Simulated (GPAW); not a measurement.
# ZrSi (Cmcm): the Zr L₃ absorption edge, part 3 of 3

What does one-electron theory with a core hole give for the Zr L₃ edge of ZrSi (Cmcm)?

GPAW 26.7.0; X-ray absorption from dipole matrix elements to empty bands, plane-wave PAW LDA.

So far. Step 3 (Spectrum without a core hole, Zr atom 1): Main maxima below 30 eV (height): 2.8 eV (2.35) and 20.4 eV (0.60). At an L edge the dipole rule selects empty d (and weakly s) states on the absorber, and the strong line at the onset measures the empty part of its d band. Step 5 (Spectrum with XCH, Zr atom 1): Main maxima below 30 eV (height): 1.8 eV (3.08) and 19.8 eV (0.55). 

## Step 8: Spectrum with XCH, Zr atom 1

This attempt departs from the first core-hole run: limit of SCF steps to 4.

File xas.py:

```python
import numpy as np
from ase import Atoms
from ase.parallel import parprint, paropen
from gpaw import GPAW, PW, FermiDirac, Mixer, MixerDif, setup_paths
from gpaw.test import gen
setup_paths.insert(0, '.')
gen('Zr', name='fch2p', xcname='LDA', corehole=(2, 1, 1), write_xml=True)
from gpaw.mpi import world
world.barrier()

atoms = Atoms('Zr8Si8',
    cell=[[1.882, 4.9585, -3.748],
     [1.882, -4.9585, -3.748],
     [-7.528, 0, 0]],
    scaled_positions=[[0.7294, 0.0206, 0.6875],
     [0.2294, 0.5206, 0.9375],
     [0.7294, 0.0206, 0.1875],
     [0.2294, 0.5206, 0.4375],
     [0.7706, 0.4794, 0.5625],
     [0.2706, 0.9794, 0.8125],
     [0.7706, 0.4794, 0.0625],
     [0.2706, 0.9794, 0.3125],
     [0.4526, 0.2974, 0.6875],
     [0.9526, 0.7974, 0.9375],
     [0.4526, 0.2974, 0.1875],
     [0.9526, 0.7974, 0.4375],
     [0.0474, 0.2026, 0.5625],
     [0.5474, 0.7026, 0.8125],
     [0.0474, 0.2026, 0.0625],
     [0.5474, 0.7026, 0.3125]],
    pbc=True)
atoms.calc = calc = GPAW(legacy_gpaw=True, mode=PW(430, force_complex_dtype=True), xc='LDA', setups={0: 'fch2p'},
    kpts={'size': (3, 3, 3), 'gamma': True}, occupations=FermiDirac(0.1),
    charge=-1, mixer=Mixer(0.1, 5, 50), maxiter=4,
    convergence={'density': 0.0001, 'eigenstates': 1e-6}, txt='scf.txt')
energy = atoms.get_potential_energy() + calc.get_reference_energy()
ef = calc.get_fermi_level()
out = dict(energy=energy, fermi=ef, forces=atoms.get_forces().tolist())
parprint(f'all-electron energy {energy:.4f} eV, Fermi level {ef:.4f} eV')
ev = np.array([[calc.get_eigenvalues(k, s) for k in range(len(calc.get_ibz_k_points()))] for s in range(calc.get_number_of_spins())])
out['homo'], out['lumo'], out['counts'] = ev[ev < ef].max(), ev[ev > ef].min(), sorted(set((ev < ef).sum((0, 2)).tolist()))
out['filled'] = (ev[:, 0] < ef).sum(1).tolist()

from ase.units import Ha
from gpaw.xas import dipole_matrix_elements
nb = int(calc.get_number_of_electrons() / 2) + 209
top, nb = nb, nb + 8 + nb // 12
nscf = calc.fixed_density(kpts={'size': (3, 3, 3), 'gamma': True}, nbands=nb,
    convergence={'bands': top, 'eigenstates': 5e-3}, maxiter=60, txt='nscf.txt')
cell = atoms.cell.array
ops = [cell.T @ U.T @ np.linalg.inv(cell.T) for U in nscf.wfs.kd.symmetry.op_scc]
E = np.arange(-6, 34, 0.1)
fwhm = np.interp(E, [4, 25], [1.57, 3.5])
Y, X, zero, highest = 0, 0, 1e9, 1e9
for spin in range(nscf.get_number_of_spins()):
    wfs = nscf.wfs
    mine = wfs.bd.get_slice()  # this rank's bands
    A = dipole_matrix_elements(wfs.setups[0])
    eps = np.zeros((wfs.kd.nibzkpts, nb))
    d = np.zeros((3, A.shape[1], wfs.kd.nibzkpts, nb), complex)
    for kpt in wfs.kpt_u:
        if kpt.s == spin and 0 in kpt.P_ani:
            eps[kpt.k, mine] = kpt.eps_n * Ha
            d[:, :, kpt.k, mine] = (kpt.weight * wfs.nspins / 2) ** 0.5 * np.inner(A, kpt.P_ani[0])
    world.sum(eps)
    world.sum(d)
    T = np.einsum('amkn,bmkn->abkn', d, d.conj()).real
    T = sum(np.einsum('ai,ijkn,bj->abkn', R, T, R) for R in ops) / len(ops)
    empty = eps > ef
    zero, highest = min(zero, eps[empty].min()), min(highest, eps[:, top - 1].min())
    lines = [(eps, T, empty)] if spin == 0 else lines + [(eps, T, empty)]
for eps, T, empty in lines:
    f = np.einsum('aakn->akn', T).reshape(3, -1)
    x = eps.ravel() - zero
    w = np.interp(x, E, fwhm) / 2.35482
    g = np.exp(-0.5 * ((E[:, None] - x) / w) ** 2) / (w * (2 * np.pi) ** 0.5)
    Y = Y + (f * empty.ravel()) @ g.T
    X = X + (f * ~empty.ravel()) @ g.T
out.update(E=E.round(2).tolist(), xas=Y.tolist(), xes=X.tolist(), zero=zero, valid=highest - zero, nk=len(eps), nb=nb)
for i in range(0, len(E), 10):
    parprint(f'{E[i]:7.2f}', *(f'{v:10.3e}' for v in Y[:, i]))
import json
with paropen('out.json', 'w') as f:
    json.dump(out, f)
```

Run with:

```bash
OMP_NUM_THREADS=1 mpirun -n 4 gpaw python xas.py
```

Numbers of over 12 decimals in the logs are rounded to 6 here.

The log of the run:

```text
Input parameters:
  charge: -1
  convergence: {density: 0.0001,
                eigenstates: 1e-06}
  kpts: {gamma: True,
         size: (3, 3, 3)}
  maxiter: 4
  mixer: {backend: pulay,
          beta: 0.1,
          method: separate,
          nmaxold: 5,
          weight: 50}
  mode: {ecut: 430.0,
         force_complex_dtype: True,
         name: pw}
  occupations: {fixmagmom: False,
                name: fermi-dirac,
                width: 0.1}
  setups: {0: fch2p}

Initialize ...

[... PAW data sets ...]

Reference energy: -842910.847702  # eV

Spin-paired calculation

[...]
Effective grid spacing dv^(1/3) = 0.1897

iter:   1  -151.791537
iter:   2  -141.246068   -0.41  -1.06
iter:   3  -140.851688   -1.36  -1.32
iter:   4  -140.243995   -1.20  -1.38

Did not converge!

Here are some tips:

1) Make sure the geometry and spin-state is physically sound.
2) Use less aggressive density mixing.
3) Solve the eigenvalue problem more accurately at each scf-step.
4) Use a smoother distribution function for the occupation numbers.
5) Try adding more empty states.
6) Use enough k-points.
7) Don't let your structure optimization algorithm take too large steps.
8) Solve the Poisson equation more accurately.
9) Better initial guess for the wave functions.

See details here:

Errorcode: 42
```

Elapsed: 26 s, on 4 MPI ranks of Intel Xeon 6975P-C (Granite Rapids), shared host; peak memory 0.34 GiB.

The step limit was set too low: the run stopped before it met its threshold, however near it may have come, and gives no result to build on.

## Step 9: What the core hole does

Both curves are counted from their own zero, so only the shift of weight within the empty states shows.

```tsv
E (eV)	no hole	XCH
-2.0	0.00	0.00
-1.0	0.05	0.15
0.0	0.46	1.17
1.0	1.12	2.60
2.0	1.90	3.03
3.0	2.34	2.06
4.0	1.95	1.62
5.0	1.75	1.29
6.0	1.40	0.96
7.0	1.08	0.78
8.0	0.89	0.68
9.0	0.83	0.66
10.0	0.76	0.60
11.0	0.68	0.53
12.0	0.65	0.55
13.0	0.63	0.57
14.0	0.62	0.55
15.0	0.60	0.52
16.0	0.55	0.47
17.0	0.51	0.46
18.0	0.51	0.50
19.0	0.55	0.54
20.0	0.60	0.55
21.0	0.59	0.53
22.0	0.54	0.48
23.0	0.49	0.45
24.0	0.46	0.43
25.0	0.44	0.43
26.0	0.44	0.42
27.0	0.44	0.43
28.0	0.45	0.44
29.0	0.46	0.46
30.0	0.48	0.50
31.0	0.52	0.54
32.0	0.55	0.58
```

With each curve scaled to its own mean, the area from −2 to 6 eV with the hole is 12.4 against 10.3, and the centre of weight from −1 to 20 eV moves by -1.1 eV: the hole pulls the absorber's empty states down.

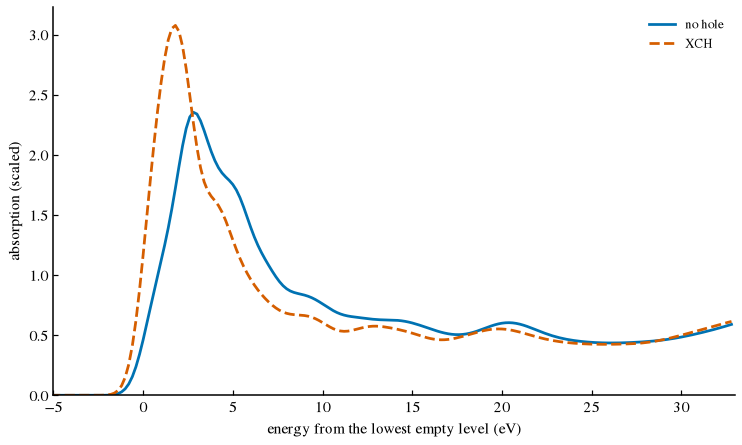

The Zr L₃ edge with and without the core hole, each from its own zero; the highest intensity below 24 eV lies at 1.8 eV with the hole.

## Step 10: Summary of results

- absorber and edge: Zr L₃, atom 1 of the ground-state input (counted from 1)
- surroundings: 5 Si at 2.74 Å and 2 Si at 2.91 Å (7-fold, site symmetry m2m)
- highest intensity below 24 eV: 1.8 eV above the zero, height 3.08

**Reading.** The Zr L₃ edge of atom 1, with 5 Si at 2.74 Å and 2 Si at 2.91 Å (7-fold, site symmetry m2m), has its highest intensity of the first 24 eV at 1.8 eV above the zero, 3.1 times the mean level of the first 20 eV (Gaussian full width 1.57 eV up to 4 eV, rising linearly to 3.5 eV at 25 eV). With each curve scaled to its own mean, the area from −2 to 6 eV with the hole is 12.4 against 10.3, and the centre of weight from −1 to 20 eV moves by -1.1 eV: the hole pulls the absorber's empty states down. A cell with holes 3.7 Å apart changes the curve by 9 % r.m.s. (8 % after the best shift). At the Zr L₃ edge of atom 1 polarisation matters most near 1.8 eV, where the curves differ by 0.3 on this scale. Only the L₃ part is meant: spin–orbit coupling of the core level isn't computed and the L₂ copy isn't added. The script folds with a Gaussian, whereas the core hole's own line is a Lorentzian, so the onset is too steep and the first peak too high. The mesh is coarse (0.35 Å⁻¹ between points), so small maxima may be mesh ripples. The structure is a published determination, not relaxed.

[Banner, clock and machine lines of the logs are left out without a mark of their own.]

[Logs are printed without paths, hosts, clocks, repeated set-up lines and the standing remarks that a program may print on its own settings, such as how far it seeks lower states.]

[Hosts, paths, dates, database ids (printed as entryN), source tags and the programs' standing remarks are cut or masked in the printed files.]

[Lists of maxima count a maximum above −3 eV only where it reaches 4 % of the highest in the window and stands out from its surroundings by 2 % of it (1.5 % where it reaches 55 %); shoulders and weaker maxima are passed over, and of the rest the first, up to two pre-edge ones and the few strongest are named.]
